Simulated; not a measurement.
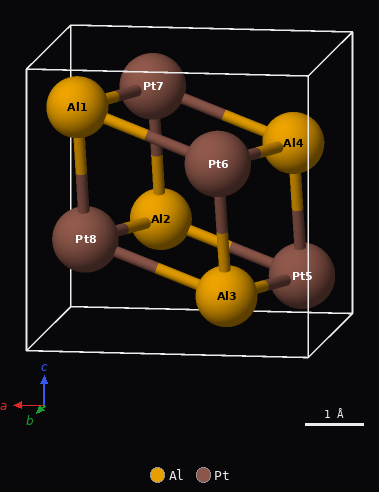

**Figure 1.** The structure as given in the input (ball-and-stick view of the cell of the calculation, seen at an oblique angle; atoms are numbered from 1 in the order of the input). Near neighbours in the crystal (not all of them lie inside the picture): Al has 7 Pt at 2.62 to 2.65 Å; Pt has 7 Al at 2.62 to 2.65 Å.

# AlPt: band-structure calculation

- system: AlPt (P2₁3, 8 atoms in the cell)
- method: DFT PBE, spin-orbit coupling, plane waves, PAW

The structure derives from a Materials Project entry. Figures and captions count atoms from 1; the log counts them from 0 in places.

The input:
```yaml
crystal:
  lattice:
    - [4.9162693466, 0.0, 0.0]
    - [0.0, 4.9162693466, 0.0]
    - [0.0, 0.0, 4.9162693466]
  atoms:
    - { symbol: Al, position: [0.8440377096, 0.8440377096, 0.8440377096] }
    - { symbol: Al, position: [0.6559622904, 0.1559622904, 0.3440377096] }
    - { symbol: Al, position: [0.3440377096, 0.6559622904, 0.1559622904] }
    - { symbol: Al, position: [0.1559622904, 0.3440377096, 0.6559622904] }
    - { symbol: Pt, position: [0.1548771014, 0.1548771014, 0.1548771014] }
    - { symbol: Pt, position: [0.3451228986, 0.8451228986, 0.6548771014] }
    - { symbol: Pt, position: [0.6548771014, 0.3451228986, 0.8451228986] }
    - { symbol: Pt, position: [0.8451228986, 0.6548771014, 0.3451228986] }
basis:
  ecutwfc: 420
kpoints:
  mp_grid: { grid: [8, 8, 8] }
  band_path:
    path:
      - [[0.0, 0.0, 0.0], [0.0, 0.5, 0.0], [0.5, 0.5, 0.0], [0.0, 0.0, 0.0], [0.5, 0.5, 0.5], [0.0, 0.5, 0.0]]
      - [[0.5, 0.5, 0.5], [0.5, 0.5, 0.0], [0.5, 0.0, 0.0]]
    npoints: 10
hamiltonian:
  xc: pbe
scf:
  occupations: { method: gaussian, width: 0.1 }
output:
  forces: true
  stress: true
  eigenvalues: true
  populations: true
  dos: { projected: true, de: 0.02 }
  bader: false
  write_density: true
  write_potential: true
  elf: true
  volumetric_format: npy
magnetization:
  noncollinear: true
  spin_orbit: true
```

Launched with:
```bash
dft run input.yaml --threads 4 --pin off --max-ram 10240MiB --backend cpu --events-out ev --progress --plain --runs-dir out
```

Log:
```
Engine: dft, aarch64-unknown-linux-gnu
Pseudopotentials: kind: paw_fr
Pseudopotential: Al, paw_fr, valence charge 3, recommended cutoff 420 eV (normal), Al.paw#standard-fr
Pseudopotential: Pt, paw_fr, valence charge 18, recommended cutoff 420 eV (normal), Pt.paw#standard-fr
Functional definition: PBE
  parameter kappa = 0.804
  parameter beta = 0.06672455060314922
  exchange = pbe_x(kappa = kappa, mu = beta*pi^2/3)
  correlation = pbe_c(beta = beta)
non-collinear run that drives no moment, with spin-orbit: no starting moment large enough to seed its density (crystal.atoms[].spin), no starting occupations that ask for one, no magnetisation constraint and no magnetic field, so the semilocal B_xc is pinned to zero
Crystal: 8 atoms, lattice volume = 118.825 Å³
Basis set: ecut = 420 eV, 2325 PW (Γ), exchange–correlation on 72×72×72 points (8 copies of the dense FFT grid, shifted against one another)
Bands: 102, of which v1, the nominal top of the filled ones, is band 84 counted from 1 (83 counted from 0)
Symmetry: 12 space group operations + 12 with time reversal
Magnetic group: BNS 198.10 (UNI 1512), of the structure as read, at distance tolerance 4.9e-5 Å
k-points: 45 of 512 (time reversal used)
Projection manifold: j_resolved (fully-relativistic pseudo-atomic orbitals)
Non-local potential: Al, projectors of the file, l = 0: 2, l = 1: 4, l = 2: 2
Non-local potential: Pt, projectors of the file, l = 0: 3, l = 1: 4, l = 2: 4, l = 3: 2
PAW form: soft (Blöchl's): semilocal exchange-correlation on the pseudo side does not see the compensation charge
PAW one-centre angular grid: Al, 110 points (default); XC on 64 Gauss nodes
PAW one-centre angular grid: Pt, 590 points (default); XC on 64 Gauss nodes
Initial density: superposition of atomic densities (chi_scale 0.1, normalization cell, long waves kept (reshape's long-wave potential 0.00 eV rms))
Initial wavefunctions: pseudopotential atomic-orbital guess
Functional: x = pbe(κ = 0.804, μ = 0.2195149727645171), c = pbe(β = 0.06672455060314922)
SCF iter   1: F=—  HF=-52392.122741 eV  |F-HF|=—  |Δ(HF+E_count)|=         —  Δρ=1.00e-1  dr2=1.53e1  dr2_m=0.00e0 (ungated)  ethr=3.10e-3  |M|=0.00e0 ∫|m|=0.00e0 μB  |m|>n=0.0e0 m-floor=0.0e0 τ_xc=0.0e0  β_m=0.30  ⟨swp⟩=6.2  Hψ=20290  notcnv=0  defer=43
preconditioner: auto → Kerker (q_TF=auto, 2.575 Å⁻¹)  [metal: Δε(μ)=0.032 eV  Ē_g=7.553 eV  σ=0.100 eV  W_gap=0.18  n_scr=32 (ndim 8)  ℏωp=24.6 eV  f_vac=0.000  D(μ)=0.76/eV (n_scr^D=0)]
spin=Noncollinear: Kerker preconditioning applied to the charge; magnetization (m_x, m_y, m_z) channels mix plain (no charge-response kernel on spin).
SCF iter   2: F=—  HF=-52389.574701 eV  |F-HF|=—  |Δ(HF+E_count)|=    2.55e0  Δρ=5.56e-2  dr2=4.30e0  dr2_m=0.00e0 (ungated)  ethr=3.10e-3  |M|=0.00e0 ∫|m|=0.00e0 μB  |m|>n=0.0e0 m-floor=0.0e0 τ_xc=0.0e0  β_m=0.46  ⟨swp⟩=2.0  Hψ=7368  notcnv=0  defer=565
preconditioner: auto → Resta (q_TF=auto, 2.575 Å⁻¹)  ε∞=11.2  [insulator: Δε(μ)=0.107 eV  Ē_g=7.704 eV  σ=0.100 eV  W_gap=0.55  n_scr=32 (ndim 8)  ℏωp=24.6 eV  f_vac=0.000  D(μ)=0.87/eV (n_scr^D=0)  ε∞_Penn≈11.2]
spin=Noncollinear: Resta preconditioning applied to the charge; magnetization (m_x, m_y, m_z) channels mix plain (no charge-response kernel on spin).
SCF iter   3: F=—  HF=-52388.608248 eV  |F-HF|=—  |Δ(HF+E_count)|=   9.66e-1  Δρ=1.42e-2  dr2=1.39e-1  dr2_m=0.00e0 (ungated)  ethr=3.10e-3  |M|=0.00e0 ∫|m|=0.00e0 μB  |m|>n=0.0e0 m-floor=0.0e0 τ_xc=0.0e0  β_m=0.73  ⟨swp⟩=2.2  Hψ=6577  notcnv=0  defer=565
SCF iter   4: F=—  HF=-52388.603421 eV  |F-HF|=—  |Δ(HF+E_count)|=   4.83e-3  Δρ=2.37e-3  dr2=6.03e-3  dr2_m=0.00e0 (ungated)  ethr=1.65e-4  |M|=0.00e0 ∫|m|=0.00e0 μB  |m|>n=0.0e0 m-floor=0.0e0 τ_xc=0.0e0  β_m=0.87  ⟨swp⟩=2.6  Hψ=8501  notcnv=0  defer=549
SCF iter   5: F=—  HF=-52388.601703 eV  |F-HF|=—  |Δ(HF+E_count)|=   1.72e-3  Δρ=6.81e-4  dr2=5.09e-4  dr2_m=0.00e0 (ungated)  ethr=7.17e-6  |M|=0.00e0 ∫|m|=0.00e0 μB  |m|>n=0.0e0 m-floor=0.0e0 τ_xc=0.0e0  β_m=0.93  ⟨swp⟩=2.2  Hψ=7490  notcnv=0  defer=549
SCF iter   6: F=—  HF=-52388.601493 eV  |F-HF|=—  |Δ(HF+E_count)|=   2.10e-4  Δρ=5.27e-5  dr2=2.25e-6  dr2_m=0.00e0 (ungated)  ethr=6.06e-7  |M|=0.00e0 ∫|m|=0.00e0 μB  |m|>n=0.0e0 m-floor=0.0e0 τ_xc=0.0e0  β_m=0.97  ⟨swp⟩=2.4  Hψ=7042  notcnv=0  defer=549
SCF iter   7: F=—  HF=-52388.601633 eV  |F-HF|=—  |Δ(HF+E_count)|=   1.40e-4  Δρ=1.24e-5  dr2=1.12e-7  dr2_m=0.00e0 (ungated)  ethr=1.19e-10  |M|=0.00e0 ∫|m|=0.00e0 μB  |m|>n=0.0e0 m-floor=0.0e0 τ_xc=0.0e0  β_m=0.98  ⟨swp⟩=13.9  Hψ=32215  notcnv=0
SCF iter   8: F=-52388.601633 eV  HF=-52388.601633 eV  |F-HF|=4.02e-9  |Δ(HF+E_count)|=   1.38e-8  Δρ=1.99e-6  dr2=5.98e-9  dr2_m=0.00e0 (ungated)  ethr=1.19e-10  |M|=0.00e0 ∫|m|=0.00e0 μB  |m|>n=0.0e0 m-floor=0.0e0 τ_xc=0.0e0  ⟨swp⟩=6.6  Hψ=22436  notcnv=0
SCF 1 converged in 8 iterations: F = -52388.601633 eV  dr2 = 5.98e-9
  greatest PAW one-centre occupation: 1.000 electrons in one spin orbital (limit 2), on the Pt atom at site 7 (counted from 0), in its partial waves of l = 0
```

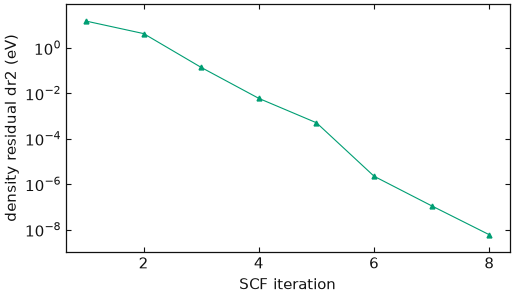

**Figure 2.** Convergence of the self-consistent field: density residual dr2 against the SCF iteration. The residual falls at every step.

```
NSCF: frozen V_eff on 72 k-points
SCF converged after 8 iterations
Magnetization: |M| = 0.0000 μB,  M = (+0.0000, +0.0000, +0.0000) μB
Absolute magnetization: 0.0000 μB (∫|m|)
  site 0: m = (+0.0000, +0.0000, +0.0000) μB, |m| = 0.0000 μB  (R = 1.08 Å)
  site 1: m = (+0.0000, +0.0000, +0.0000) μB, |m| = 0.0000 μB  (R = 1.08 Å)
  site 2: m = (+0.0000, +0.0000, +0.0000) μB, |m| = 0.0000 μB  (R = 1.08 Å)
  site 3: m = (+0.0000, +0.0000, +0.0000) μB, |m| = 0.0000 μB  (R = 1.08 Å)
  site 4: m = (+0.0000, +0.0000, +0.0000) μB, |m| = 0.0000 μB  (R = 1.08 Å)
  site 5: m = (+0.0000, +0.0000, +0.0000) μB, |m| = 0.0000 μB  (R = 1.08 Å)
  site 6: m = (+0.0000, +0.0000, +0.0000) μB, |m| = 0.0000 μB  (R = 1.08 Å)
  site 7: m = (+0.0000, +0.0000, +0.0000) μB, |m| = 0.0000 μB  (R = 1.08 Å)
Free energy (F): -52388.601633 eV
Harris-Foulkes:  -52388.601633 eV  (|F-HF|=4.02e-9)
Internal energy: -52388.592394 eV  (E = F + TS)
E sigma→0 (E₀):  -52388.597013 eV
Entropy (-TS):   -0.009239 eV (-1.155 meV/atom)
Fermi energy:    16.342007 eV
--- Per-component energies (eV) ---
  E_band       = -924.644387
  E_kinetic    = 2654.659995
  E_local      = -8759.409732  (includes V_loc(G=0)·N_el)
  E_nonlocal   = 785.118793
  E_hartree    = 3440.964365
  E_xc         = -1214.545239
  E_vxc        = -1338.770784  (∫ρ·V_xc dr)
  E_paw        = -39789.732758  (= ΣΔE_a)
  E_vpaw       = -1148.180031  (= ΣTr[D̂ρ^β])
  E_aug_tail   = 0.000659  (compensation charges beyond the density's cutoff)
  E_ewald      = -9505.648476
  E_smearing   = -0.009239  (= −TS)
  E_closure    = -0.000000  (closes the sum)
  Σ components = -52388.601633   (vs F -52388.601633, Δ=0.00e0)
--- Forces (eV/Å), atoms counted from 1 ---
  atom   1  Al     0.00501316     0.00501316     0.00501316
  atom   2  Al    -0.00501316    -0.00501316     0.00501316
  atom   3  Al     0.00501316    -0.00501316    -0.00501316
  atom   4  Al    -0.00501316     0.00501316    -0.00501316
  atom   5  Pt    -0.01224403    -0.01224403    -0.01224403
  atom   6  Pt     0.01224403     0.01224403    -0.01224403
  atom   7  Pt    -0.01224403     0.01224403     0.01224403
  atom   8  Pt     0.01224403    -0.01224403     0.01224403
  max |Σ_I F_I| component: 1.37e-16 eV/Å
--- Stress (GPa, compression-positive) ---
       -0.385196      -0.000000       0.000000
       -0.000000      -0.385196       0.000000
        0.000000      -0.000000      -0.385196
  P = ⅓ Tr σ = -0.3852 GPa (-3.852 kbar)
--- Band table (eV; the first three rows and the last of 45) ---
  k-point 0: bands = ["-82.1177", "-82.1177", "-82.1121", "-82.1121", "-82.1121", "-82.1121", "-82.1121", "-82.1121", "-47.4756", "-47.4756", "-47.4756", "-47.4756", "-47.4752", "-47.4752", "-47.4528", "-47.4528", "-32.5722", "-32.5722", "-32.5618", "-32.5618", "-32.5618", "-32.5618", "-32.5263", "-32.5263", "-32.5143", "-32.5143", "-32.5143", "-32.5143", "-32.4557", "-32.4557", "-32.4557", "-32.4557", "5.3183", "5.3183", "9.4712", "9.4712", "9.4712", "9.4712", "9.5616", "9.5616", "10.7718", "10.7718", "10.9332", "10.9332", "10.9332", "10.9332", "11.2697", "11.2697", "11.2697", "11.2697", "11.7305", "11.7305", "11.8170", "11.8170", "11.9672", "11.9672", "11.9672", "11.9672", "12.4182", "12.4182", "12.4182", "12.4182", "12.5695", "12.5695", "13.2372", "13.2372", "13.2372", "13.2372", "13.4444", "13.4444", "14.3278", "14.3278", "14.3570", "14.3570", "14.3570", "14.3570", "14.8662", "14.8662", "14.8662", "14.8662", "15.9848", "15.9848", "16.1980", "16.1980", "16.1980", "16.1980", "20.3028", "20.3028", "20.3028", "20.3028", "20.3707", "20.3707", "20.5078", "20.5078", "20.5078", "20.5078", "20.8724", "20.8724", "21.2328", "21.2328", "21.3932", "21.3932"]
  k-point 1: bands = ["-82.1175", "-82.1175", "-82.1127", "-82.1127", "-82.1120", "-82.1120", "-82.1116", "-82.1116", "-47.4773", "-47.4771", "-47.4757", "-47.4756", "-47.4729", "-47.4727", "-47.4534", "-47.4534", "-32.5780", "-32.5662", "-32.5658", "-32.5635", "-32.5617", "-32.5545", "-32.5314", "-32.5289", "-32.5221", "-32.5120", "-32.5099", "-32.5013", "-32.4610", "-32.4575", "-32.4559", "-32.4547", "5.4307", "5.4307", "9.1989", "9.2158", "9.5244", "9.5314", "9.5875", "9.6670", "10.7055", "10.7490", "10.7685", "10.8226", "11.0135", "11.0290", "11.2017", "11.2529", "11.3190", "11.4326", "11.5171", "11.7098", "11.7728", "11.8137", "11.9459", "12.0103", "12.0190", "12.0473", "12.1198", "12.2083", "12.5102", "12.5266", "12.6621", "12.8381", "13.1270", "13.1815", "13.3747", "13.4356", "13.4420", "13.5635", "14.0673", "14.1693", "14.2210", "14.3662", "14.5104", "14.5384", "14.5775", "14.6422", "15.0744", "15.2218", "15.6395", "15.8434", "16.0278", "16.0797", "16.8296", "16.9457", "19.4426", "19.4920", "19.7895", "19.7973", "19.8880", "19.9136", "20.0596", "20.2273", "20.3444", "20.5199", "20.7152", "20.9398", "21.2784", "21.3002", "21.4849", "21.5525"]
  k-point 2: bands = ["-82.1170", "-82.1170", "-82.1135", "-82.1135", "-82.1119", "-82.1119", "-82.1114", "-82.1114", "-47.4782", "-47.4779", "-47.4763", "-47.4761", "-47.4696", "-47.4694", "-47.4553", "-47.4553", "-32.5815", "-32.5693", "-32.5659", "-32.5649", "-32.5551", "-32.5470", "-32.5388", "-32.5386", "-32.5214", "-32.5031", "-32.5031", "-32.4889", "-32.4693", "-32.4612", "-32.4589", "-32.4576", "5.7631", "5.7631", "8.6231", "8.6256", "9.5678", "9.6073", "9.6623", "9.7267", "10.4822", "10.6004", "10.7016", "10.7387", "11.0846", "11.1652", "11.2157", "11.2708", "11.3927", "11.4980", "11.4995", "11.5541", "11.6698", "11.6775", "11.7690", "11.8793", "11.9153", "12.1798", "12.3609", "12.3919", "12.6427", "12.6965", "12.8049", "13.0299", "13.1702", "13.2368", "13.3263", "13.5526", "13.5910", "13.7611", "13.9036", "14.0057", "14.0345", "14.2502", "14.2872", "14.4077", "14.6464", "14.7382", "14.9553", "15.1041", "15.6489", "15.7861", "15.8342", "16.1296", "17.6352", "17.7533", "18.6484", "18.7879", "18.9678", "19.0536", "19.2297", "19.4449", "19.4544", "19.6269", "20.4029", "20.6617", "20.8905", "21.1367", "21.2902", "21.3446", "21.5523", "21.6605"]
  k-point 44: bands = ["-82.1135", "-82.1135", "-82.1135", "-82.1135", "-82.1135", "-82.1135", "-82.1135", "-82.1135", "-47.4699", "-47.4699", "-47.4699", "-47.4699", "-47.4699", "-47.4699", "-47.4696", "-47.4696", "-32.5874", "-32.5874", "-32.5443", "-32.5443", "-32.5443", "-32.5443", "-32.5443", "-32.5443", "-32.4965", "-32.4965", "-32.4965", "-32.4965", "-32.4965", "-32.4965", "-32.4542", "-32.4542", "9.0719", "9.0719", "9.0719", "9.0719", "9.0719", "9.0719", "9.1038", "9.1038", "10.3415", "10.3415", "10.3655", "10.3655", "10.3655", "10.3655", "10.3655", "10.3655", "11.3248", "11.3248", "11.4941", "11.4941", "11.4941", "11.4941", "11.4941", "11.4941", "11.9680", "11.9680", "11.9844", "11.9844", "11.9844", "11.9844", "11.9844", "11.9844", "13.5938", "13.5938", "13.5938", "13.5938", "13.5938", "13.5938", "13.7080", "13.7080", "13.9433", "13.9433", "13.9433", "13.9433", "13.9433", "13.9433", "14.3661", "14.3661", "15.4091", "15.4091", "15.6680", "15.6680", "15.6680", "15.6680", "15.6680", "15.6680", "22.4751", "22.4751", "22.7458", "22.7458", "22.7458", "22.7458", "22.7458", "22.7458", "23.2841", "23.2841", "23.2841", "23.2841", "23.2841", "23.2841"]
--- Löwdin populations: 8 sites ---
  site symbol       q [e]
     0     Al      3.1840
     1     Al      3.1840
     2     Al      3.1840
     3     Al      3.1840
     4     Pt     17.6638
     5     Pt     17.6638
     6     Pt     17.6638
     7     Pt     17.6638
  spilling = 0.007248 (of n_electrons = 84.000000)
```

File populations.tsv:
```
# site	symbol	l	j	q
# orbitals = lowdin
# n_electrons = 84.000000
# spilling = 0.007248
0	Al	0_3S	0.5	0.904553
0	Al	1_3P	0.5	0.754854
0	Al	1_3P	1.5	1.524592
1	Al	0_3S	0.5	0.904553
1	Al	1_3P	0.5	0.754854
1	Al	1_3P	1.5	1.524592
2	Al	0_3S	0.5	0.904553
2	Al	1_3P	0.5	0.754854
2	Al	1_3P	1.5	1.524592
3	Al	0_3S	0.5	0.904553
3	Al	1_3P	0.5	0.754854
3	Al	1_3P	1.5	1.524592
4	Pt	0_5S	0.5	1.945049
4	Pt	0_6S	0.5	0.681281
4	Pt	1_5P	0.5	1.996693
4	Pt	1_5P	1.5	3.988622
4	Pt	2_5D	1.5	3.718158
4	Pt	2_5D	2.5	5.333990
5	Pt	0_5S	0.5	1.945049
5	Pt	0_6S	0.5	0.681281
5	Pt	1_5P	0.5	1.996693
5	Pt	1_5P	1.5	3.988622
5	Pt	2_5D	1.5	3.718158
5	Pt	2_5D	2.5	5.333990
6	Pt	0_5S	0.5	1.945049
6	Pt	0_6S	0.5	0.681281
6	Pt	1_5P	0.5	1.996693
6	Pt	1_5P	1.5	3.988622
6	Pt	2_5D	1.5	3.718158
6	Pt	2_5D	2.5	5.333990
7	Pt	0_5S	0.5	1.945049
7	Pt	0_6S	0.5	0.681281
7	Pt	1_5P	0.5	1.996693
7	Pt	1_5P	1.5	3.988622
7	Pt	2_5D	1.5	3.718158
7	Pt	2_5D	2.5	5.333990
```

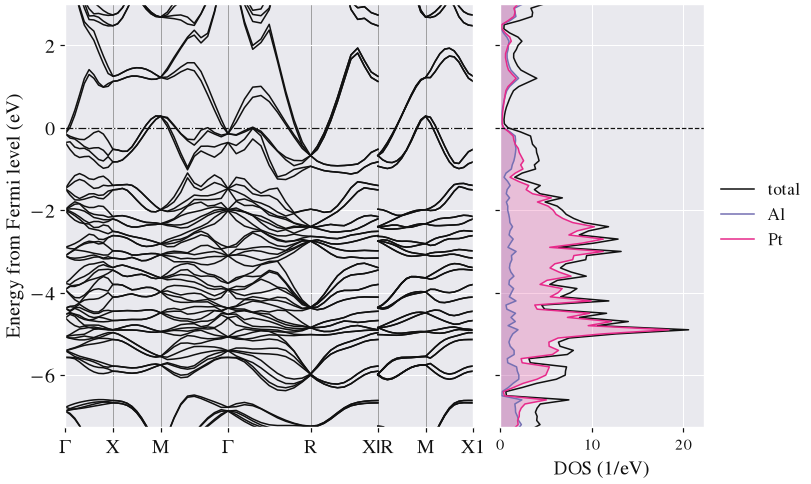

**Figure 3.** Band structure along Γ–X–M–Γ–R–X|R–M–X1 and density of states (projected on Löwdin-orthogonalised atomic shells), with energies from the Fermi level. Bands cross the Fermi level: a metal at this level of theory.

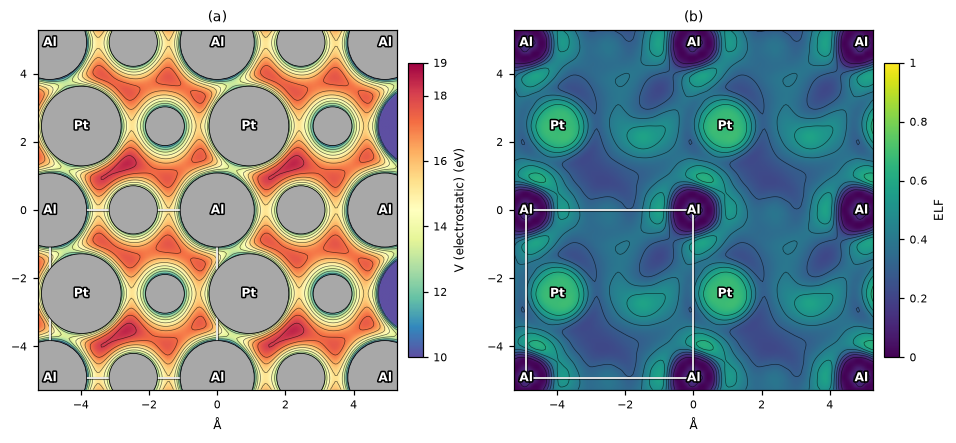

**Figure 4.** (a) electrostatic potential energy of an electron; (b) electron localisation function on the (100) plane of the conventional cell. Grey discs, where drawn, cover atomic cores. The section cuts through Al and Pt sites. Al–Pt (2.63 Å): the ELF is about 0.50 at the midpoint; no shared electron pair. The strong features right at Pt lie inside the PAW spheres (semicore, d or f shells) and say nothing about bonding. Outside the cores the potential energy rises away from the atoms and is highest about 1.7 Å from the nearest atoms; outside the discs it spans about 7 eV, and its zero is arbitrary. Core electrons are frozen (PAW), so the fields are smoothed inside the atomic spheres.

Results in brief:

| quantity | value |
| --- | --- |
| outcome | converged |
| space group (tolerance 0.01 Å) | P2₁3 (198) |
| electrons treated | 84 |
| free energy | −52388.6016 eV |
| Fermi energy | 16.342 eV |
| gap on the k-point mesh | none (metallic) |
| net moment of the cell | 0.00 μB |
| integrated absolute moment | 0.00 μB |
| pressure | −0.39 GPa |
| largest force (length of the vector) | 0.021 eV/Å |
| hardware | 4 threads of Arm Neoverse V1, 24 GiB of memory available, shared host |
| wall time | 2.2 min (CPU time 8.8 min) |
| peak memory | 1.8 GiB |
